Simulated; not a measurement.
**LaNi2B2C (I4/mmm): the equilibrium volume**

Aim: the volume at which the pressure of LaNi2B2C (I4/mmm) vanishes.

Program: an electronic-structure code. Level of theory: DFT PBE, scalar-relativistic, plane waves, PAW. These are calculated values, not measurements.

1 further run of the same task is left out (set aside as unsound or not needed). Runs told in other sessions of the task aren't counted.

## (1) Starting point

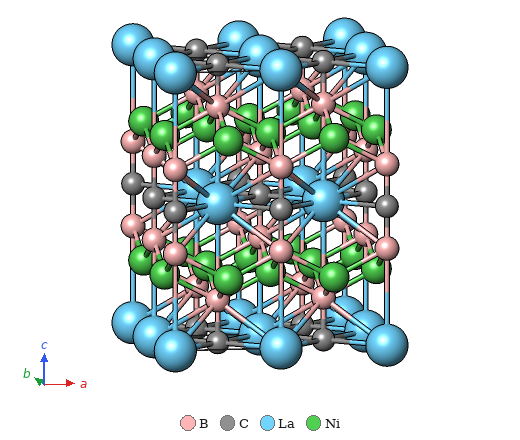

Start, viewed slightly off an axis; boron pink, carbon grey, lanthanum blue, nickel green. 2×2×1 cells are drawn. Atoms on the faces are drawn again on the opposite ones. The cell drawn here is the conventional one.

Coordinates:

```
B C La Ni
1.0
    -1.89548    1.89548    4.92551
     1.89548   -1.89548    4.92551
     1.89548    1.89548   -4.92551
B C La Ni
2 1 1 2
Direct
  0.34813 0.34813 0.00000
  0.65187 0.65187 0.00000
  0.50000 0.50000 0.00000
  0.00000 0.00000 0.00000
  0.75000 0.25000 0.50000
  0.25000 0.75000 0.50000
```

The moments start at Ni 0.80 μB.

## (2) The first run (PBE, 6×6×6 mesh)

File input.yaml:

```yaml
crystal:
  lattice:
    - [-1.89548075, 1.89548075, 4.92550545]
    - [1.89548075, -1.89548075, 4.92550545]
    - [1.89548075, 1.89548075, -4.92550545]
  atoms:
    - { symbol: B, position: [0.348128, 0.348128, 0.0] }
    - { symbol: B, position: [0.651872, 0.651872, 0.0] }
    - { symbol: C, position: [0.5, 0.5, 0.0] }
    - { symbol: La, position: [0.0, 0.0, 0.0] }
    - { symbol: Ni, position: [0.75, 0.25, 0.5], spin: 0.8 }
    - { symbol: Ni, position: [0.25, 0.75, 0.5], spin: 0.8 }
basis:
  ecutwfc: 420
kpoints:
  mp_grid: { grid: [6, 6, 6] }
hamiltonian:
  xc: pbe
scf:
  occupations: { method: gaussian, width: 0.1 }
  lower_state_search: "off"
output:
  forces: true
  stress: true
  eigenvalues: true
  populations: true
magnetization:
  spin_polarized: true
```

Command:

```console
$ dft run input.yaml --threads 8 --pin off --max-ram 14336MiB --backend cpu --events-out ev --progress --plain --runs-dir out
```

Output, cut to the lines that bear on the results:

```text
Warning: RAYON_NUM_THREADS=8 ignored (pool sized by the plan → 8); use --threads N
[...]
La: projections on atomic orbitals take those of the free atom [Kr 4d10] 4f0 5s2 5p6 5d1 6s2, of charge +0.00 (hamiltonian.pseudopotentials.projection_atoms); the dataset's partial waves leave at most 1.9e-5 of an orbital's norm unspanned inside its sphere
[...]
Pseudopotentials: kind: paw
Pseudopotential: B, paw, valence charge 3, recommended cutoff 420 eV (normal), B.paw
Pseudopotential: C, paw, valence charge 4, recommended cutoff 420 eV (normal), C.paw
Pseudopotential: La, paw, valence charge 11, recommended cutoff 420 eV (normal), La.paw
Pseudopotential: Ni, paw, valence charge 18, recommended cutoff 420 eV (normal), Ni.paw
Functional definition: PBE
[...]
Crystal: 6 atoms, lattice volume = 70.786 Å³
Basis set: ecut = 420 eV, 1373 PW (Γ), FFT grids on a1+a3, a2+a3, a3, exchange–correlation on 54×54×80 points (8 copies of the dense FFT grid, shifted against one another)
Bands: 36, of which v1, the nominal top of the filled ones, is band 29 counted from 1 (28 counted from 0)
Symmetry: 16 space group operations
Space group: I4/mmm (ITA 139), of the structure as read, at distance tolerance 4.1e-5 Å
Magnetic group: BNS 139.531 (UNI 1191), of the structure as read, at distance tolerance 4.1e-5 Å
k-points: 30 of 216
[...]
Starting moments: Σ|m| = 1.6 μB on 2 of 6 sites
[...]
WARN: the starting moments were not kept: the SCF closed with an absolute magnetisation of 8.2e-6 μB, where they sum to 1.6 μB in size (2 sites). That is at most 0.1 of that sum. Measured as dr2_m measures the in/out step, that magnetisation stands 8.8e-12 eV from none, at or under the [...]
SCF converged after 17 iterations
Magnetization: 0.0000 μB (28.5000 up, 28.5000 down)
Absolute magnetization: 0.0000 μB (∫|ρ↑−ρ↓|, with the PAW one-centre terms)
Spin contamination: 0.0000 ħ² per cell (⟨S²⟩ above its minimum at these occupations)
Per-site moments (μB) at R_I (Å): [(6.128752367943987e-7, 0.61713825005448), (6.128752366249062e-7, 0.6171382500544802), (-1.2652768735455242e-6, 0.61713825005448), (4.2131287508667985e-8, 1.1057535158451894), (-5.992662735594437e-7, 0.8776928776590719), (-5.992662737529596e-7, 0.8776928776590719)]
Free energy (F): -18494.962811 eV
[...]
E sigma→0 (E₀):  -18494.959337 eV
Entropy (-TS):   -0.006948 eV (-1.158 meV/atom)
Fermi energy:    14.400147 eV
[...]
--- Forces (eV/Å), atoms counted from 1 ---
  atom   1  B      0.00000000    -0.00000000     0.06368752
  atom   2  B      0.00000000    -0.00000000    -0.06368752
  atom   3  C      0.00000000     0.00000000     0.00000000
  atom   4  La    -0.00000000     0.00000000    -0.00000000
  atom   5  Ni     0.00000000    -0.00000000     0.00000000
  atom   6  Ni     0.00000000    -0.00000000     0.00000000
[...]
--- Stress (GPa, compression-positive) ---
       -0.286681       0.000000       0.000000
        0.000000      -0.286681       0.000000
        0.000000      -0.000000      -0.875891
  P = ⅓ Tr σ = -0.4831 GPa (-4.831 kbar)
--- Band table (eV; the first three rows and the last of 60) ---
[...]
--- Löwdin populations: 6 sites ---
  site symbol       q [e]    m [muB]
     0      B      3.5714     0.0000
     1      B      3.5714     0.0000
     2      C      4.3330    -0.0000
     3     La     10.5937     0.0000
     4     Ni     17.3409    -0.0000
     5     Ni     17.3409    -0.0000
  spilling = 0.004363 (of n_electrons = 57.000000)
```

Wall time 3.2 s (8 threads of Arm Neoverse V1, shared host); peak memory 0.55 GiB.

This gives: volume 11.798 Å³/atom, pressure -0.48 GPa, metallic, no moment left.

## (3) Relaxing cell and atoms

File input.yaml:

```yaml
crystal:
  lattice:
    - [-1.89548075, 1.89548075, 4.92550545]
    - [1.89548075, -1.89548075, 4.92550545]
    - [1.89548075, 1.89548075, -4.92550545]
  atoms:
    - { symbol: B, position: [0.348128, 0.348128, 0.0] }
    - { symbol: B, position: [0.651872, 0.651872, 0.0] }
    - { symbol: C, position: [0.5, 0.5, 0.0] }
    - { symbol: La, position: [0.0, 0.0, 0.0] }
    - { symbol: Ni, position: [0.75, 0.25, 0.5] }
    - { symbol: Ni, position: [0.25, 0.75, 0.5] }
basis:
  ecutwfc: 420
kpoints:
  mp_grid: { grid: [12, 12, 12] }
hamiltonian:
  xc: pbe
scf:
  occupations: { method: gaussian, width: 0.05 }
output:
  forces: true
  stress: true
  eigenvalues: true
  write_density: true
  write_potential: true
  elf: true
  volumetric_format: npy
relax:
  adjacent_minimum: "off"
  f_tol: 0.005
  max_steps: 80
  cell: { stress_tol: 0.05 }
```

Command:

```console
$ dft run input.yaml --threads 8 --pin off --max-ram 14336MiB --backend cpu --events-out ev --progress --plain --runs-dir out
```

Output, cut to the lines that bear on the results:

```text
Warning: RAYON_NUM_THREADS=8 ignored (pool sized by the plan → 8); use --threads N
[...]
Pseudopotentials: kind: paw
Pseudopotential: B, paw, valence charge 3, recommended cutoff 420 eV (normal), B.paw
Pseudopotential: C, paw, valence charge 4, recommended cutoff 420 eV (normal), C.paw
Pseudopotential: La, paw, valence charge 11, recommended cutoff 420 eV (normal), La.paw
Pseudopotential: Ni, paw, valence charge 18, recommended cutoff 420 eV (normal), Ni.paw
Functional definition: PBE
[...]
Crystal: 6 atoms, lattice volume = 70.786 Å³
Basis set: ecut = 420 eV, 1373 PW (Γ), exchange–correlation on 80×80×80 points (8 copies of the dense FFT grid, shifted against one another)
Bands: 35, of which v1, the nominal top of the filled ones, is band 29 counted from 1 (28 counted from 0)
Symmetry: 16 space group operations
Space group: I4/mmm (ITA 139), of the structure as read, at distance tolerance 4.1e-5 Å
[...]
       -0.000000      -0.000000       0.000468
  P = ⅓ Tr σ = -0.0002 GPa (-0.002 kbar)
--- Band table (eV; the first three rows and the last of 163) ---
[...]
--- Relaxed structure (4 steps of the walk, 4 accepted, 1 SCFs on fresh bases) ---
  F+E_penalty+E_count = -18494.94517411 eV   max|allowed force component| = 4.885e-4 eV/Å   (the final SCF, on the basis selected at the relaxed cell)
  cell:  # Å, volume = 70.6374 Å³
    - [-1.893091502708488, 1.893091502708488, 4.927552967270845]
    - [1.893091502708488, -1.893091502708488, 4.927552967270845]
    - [1.893091502708488, 1.893091502708488, -4.927552967270845]
  atoms:
    - { symbol: B, position: [0.3484338159472437, 0.3484338159472437, -5.303301172073624e-36] }
    - { symbol: B, position: [0.6515661840527563, 0.6515661840527563, 1.6166756114749131e-35] }
    - { symbol: C, position: [0.5, 0.5, 3.596064788699605e-36] }
    - { symbol: La, position: [1.2840332300986707e-20, 1.2840332300986706e-20, -1.0145757259445985e-35] }
    - { symbol: Ni, position: [0.75, 0.25, 0.49999999999999994] }
    - { symbol: Ni, position: [0.25, 0.75, 0.49999999999999994] }
```

Wall time 24 s (8 threads of Arm Neoverse V1, shared host); peak memory 0.74 GiB.

How the relaxation went:

```
step  energy from step 1 (meV/atom)  largest force component (eV/Å)  pressure (GPa)  volume (Å³/atom)
   1                            0.0                           0.062           -0.44            11.798
   2                           -0.1                           0.026           -0.04            11.773
   3                           -0.1                           0.010            0.02            11.770
   4                           -0.1                           0.000            0.00            11.773
   5                           -0.1                           0.000            0.00            11.773
```

Step 1 is the start. Step 5 repeats the geometry before it on a plane-wave basis chosen anew for the final cell, which leaves the energy as it was. The run keeps the 16 symmetry operations that it found, so it can't reach a distortion that breaks them.

Result: volume 11.773 Å³/atom, pressure 0.00 GPa, metallic.

## (4) Outcome

| quantity | value |
| --- | --- |
| volume | 11.773 Å³/atom |
| pressure | 0.00 GPa |
| conventional cell | a = 3.786 Å, b = 3.786 Å, c = 9.855 Å, α = 90.00°, β = 90.00°, γ = 90.00° |
| gap on the mesh | none (metal) |

What this shows: The volume stayed near 11.77 Å³/atom, where the pressure is zero within 0.01 GPa. Spin polarisation wasn't allowed in this run.
